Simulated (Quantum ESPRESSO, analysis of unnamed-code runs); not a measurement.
# H_P (0) in BP (F-43m): what the highest mode of the displaced atoms depends on (Quantum ESPRESSO)

How far must the settings be pushed before the highest mode of the displaced atoms of H_P (0) in BP (F-43m) settles, and what does each step cost?

Plane-wave DFT in Quantum ESPRESSO 7.5 at the zone centre of each supercell, on GBRV ultrasoft potentials unless a row says otherwise, each set-up with its own host cell. After a relaxation a few atoms at the defect (those nearest to its light atom or its centre) are displaced by ±0.015 Å, the others held, and the harmonic modes are solved from the forces. Times come from shared hosts of several kinds and count the displaced-atom runs alone. These are calculated values, not measurements.

In the base set-up the atom that carries the highest mode (H) ends with B at 1.18, P at 2.54, P at 2.55, P at 2.55, B at 2.69, B at 2.69 and B at 2.69 Å as nearest neighbours. The structures are local minima reached from one kind of start; other sites or distortions can lie lower, and none is compared here.

**1. Size of the cell**

Images of the defect overlap, and the zone centre samples the host's bands coarsely; both fade as cells grow, though unevenly, since the sampling depends on the cell's shape. All at PBE, 45 Ry.

| host atoms (repeat) | highest modes (cm⁻¹) | highest lies on | atoms displaced | wall time × threads | note |
| --- | --- | --- | --- | --- | --- |
| 32 (7.9 Å) | 2603, 913 (2), 674 (2) | H27, share 0.92 | 5 | 4.1 min × 4 |  |
| 54 (9.6 Å) | 2701, 938 (2), 717 (2) | H10, share 0.92 | 5 | 10 min × 4 |  |
| 128 (12.9 Å) | 2688, 919 (2), 712 (2) | H76, share 0.92 | 5 | 62 min × 4 |  |

Over cells of 32 to 128 atoms the highest mode of the displaced atoms lies between 2603 and 2701 cm⁻¹, ends at 2688 and is still moving by 13 cm⁻¹ between the last two steps. It doesn't move in one direction.

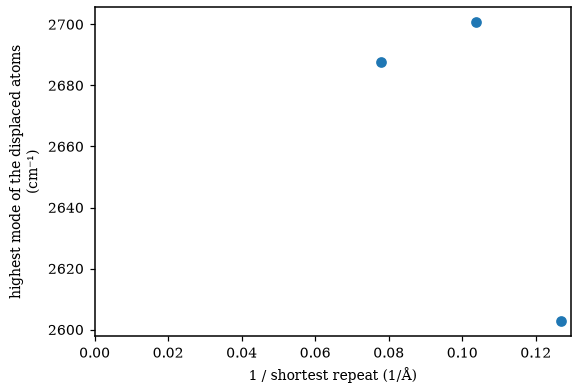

The highest mode of the displaced atoms against the inverse repeat of the cell.

**2. Plane-wave cutoff**

Host cell and all else are run anew at each cutoff; differences of energies settle sooner than total energies. 54 host atoms, PBE.

```csv
"cutoff (Ry), host volume an atom (Å³)",highest modes (cm⁻¹),highest lies on,atoms displaced,wall time × threads,note
25 (11.59),"2709, 940 (2), 727","H10, share 0.92",5,5.4 min × 4,
31 (11.71),"2703, 939 (2), 720","H10, share 0.92",5,7.2 min × 4,
38 (11.75),"2701, 938 (2), 717 (2)","H10, share 0.92",5,7.7 min × 4,
45 (11.75),"2701, 938 (2), 717 (2)","H10, share 0.92",5,10 min × 4,
58 (11.74),"2701, 938 (2), 718 (2)","H10, share 0.92",5,18 min × 4,
```

Against the cutoff it is within about 10 cm⁻¹ of the last value from 25 Ry on. The lowest cutoff compared, 25 Ry, is off by 8 cm⁻¹.

**3. Functional**

Each functional has its own host cell and relaxed structures. 54 host atoms.

| functional | highest modes (cm⁻¹) | highest lies on | atoms displaced | wall time × threads | note |
| --- | --- | --- | --- | --- | --- |
| LDA | 2659, 924 (2), 731 | H10, share 0.92 | 5 | 12 min × 4 |  |
| PBE | 2701, 938 (2), 717 (2) | H10, share 0.92 | 5 | 10 min × 4 |  |

The functionals span 41 cm⁻¹, from LDA (2659) to PBE (2701).

**4. Potentials**

Other sets of potentials, each at the cutoff given and in its own relaxed host cell, with the same functional and 54 host atoms.

| potentials (cutoff in Ry; host volume an atom, Å³) | highest modes (cm⁻¹) | highest lies on | atoms displaced | wall time × threads | note |
| --- | --- | --- | --- | --- | --- |
| PseudoDojo 0.4.1 SR PBE standard (76; 11.75) | 2700, 940 (2), 719 | H10, share 0.92 | 5 | 16 min × 4 |  |
| JTH 2.0 PBE (40; 11.75) | 2700, 938 (2), 720 (2) | H10, share 0.92 | 5 | 18 min × 4 |  |
| GBRV 1.5 (45; 11.75) | 2701, 938 (2), 717 (2) | H10, share 0.92 | 5 | 10 min × 4 |  |

In the highest mode of the displaced atoms the rows differ by up to 1 cm⁻¹. The cutoffs of the other sets were not varied, so one may be too low; that error, in the host cell too, is part of the difference.

**5. Outcome**

* highest mode of the displaced atoms, largest cell compared (128 atoms, PBE): 2688 cm⁻¹
* spread over the cutoffs: 9 cm⁻¹
* spread over these functionals: 41 cm⁻¹
* spread over the potentials at these cutoffs: 1 cm⁻¹

In words: Among the rows shown, the highest mode of the displaced atoms spans, largest first: the cell (size and shape) (98 cm⁻¹), the local or semilocal functional (41 cm⁻¹), the cutoff (9 cm⁻¹) and the potentials with their cutoffs (1 cm⁻¹). Each range rests on a few rows, one of which can set it, so near ranges are not ranked by this. Harmonic modes with the far atoms held; a number in brackets behind a mode counts modes that lie together (within 0.3 cm⁻¹, 1.3 in Quantum ESPRESSO). The modes aren't set against the host's spectrum here; a mode inside it is discrete only because the far atoms are held.

Wall times in the study that this comes from, which may hold more runs than are used here (Quantum ESPRESSO's pw.x), on shared hosts:

| run | level | formula | atoms | k-mesh | cutoff | hardware | runs | wall time |
| --- | --- | --- | --- | --- | --- | --- | --- | --- |
| cell relaxation | LDA | BP | 2 | 8×8×8 | 612.3 eV | 4 MPI ranks of Arm Neoverse V1 | 1 | 5.5 s |
| relaxation of atoms | LDA | B27P26H | 54 | – | 612.3 eV | 4 MPI ranks of Arm Neoverse V1 | 1 | 14 min |
| SCF | LDA | B27P26H | 54 | – | 612.3 eV | 4 MPI ranks of Arm Neoverse V1 | 30 | 21 to 26 s each |
| cell relaxation | PBE | BP | 2 | 8×8×8 | 340.1 eV to 1034 eV | 4 MPI ranks of Arm Neoverse V1 | 5 | 2.8 to 8.9 s each |
| relaxation of atoms | PBE | B27P26H; B16P15H | 32 to 54 | – | 340.1 eV to 1034 eV | 4 MPI ranks of Arm Neoverse V1 | 5 | 3.7 to 21 min each |
| SCF | PBE | B27P26H; B16P15H | 32 to 54 | – | 340.1 eV to 1034 eV | 4 MPI ranks of Arm Neoverse V1 | 150 | 7.3 to 39 s each |
| cell relaxation | PBE | BP | 2 | 8×8×8 | 517 eV to 612.3 eV | 4 MPI ranks of Arm Neoverse V2 | 2 | 4.3 to 5 s each |
| relaxation of atoms | PBE | B27P26H | 54 | – | 517 eV to 612.3 eV | 4 MPI ranks of Arm Neoverse V2 | 2 | 8.9 to 11 min each |
| SCF | PBE | B27P26H | 54 | – | 517 eV to 612.3 eV | 4 MPI ranks of Arm Neoverse V2 | 60 | 14 to 22 s each |
| cell relaxation | PBE | BP | 2 | 8×8×8 | 489.8 eV | 4 MPI ranks of Intel Xeon Platinum 8175M at 2.50GHz (Skylake/Cascade Lake) | 1 | 11 s |
| relaxation of atoms | PBE | B27P26H | 54 | – | 544.2 eV | 4 MPI ranks of Intel Xeon Platinum 8175M at 2.50GHz (Skylake/Cascade Lake) | 1 | 18 min |
| SCF | PBE | B27P26H | 54 | – | 544.2 eV | 4 MPI ranks of Intel Xeon Platinum 8175M at 2.50GHz (Skylake/Cascade Lake) | 30 | 27 to 40 s each |
| cell relaxation | PBE | BP | 2 | 8×8×8 | 612.3 eV | 4 MPI ranks of AMD EPYC 7R13 (Zen 3) | 1 | 5.2 s |
| relaxation of atoms | PBE | B64P63H | 128 | – | 612.3 eV | 4 MPI ranks of AMD EPYC 7R13 (Zen 3) | 1 | 79 min |
| SCF | PBE | B64P63H | 128 | – | 612.3 eV | 4 MPI ranks of AMD EPYC 7R13 (Zen 3) | 30 | 1.9 to 2.3 min each |

[Logs are printed without paths, hosts, clocks, repeated set-up lines and the standing remarks that a program may print on its own settings, such as how far it seeks lower states.]

[Hosts, paths, dates, database ids (printed as entryN), source tags and the programs' standing remarks are cut or masked in the printed files.]
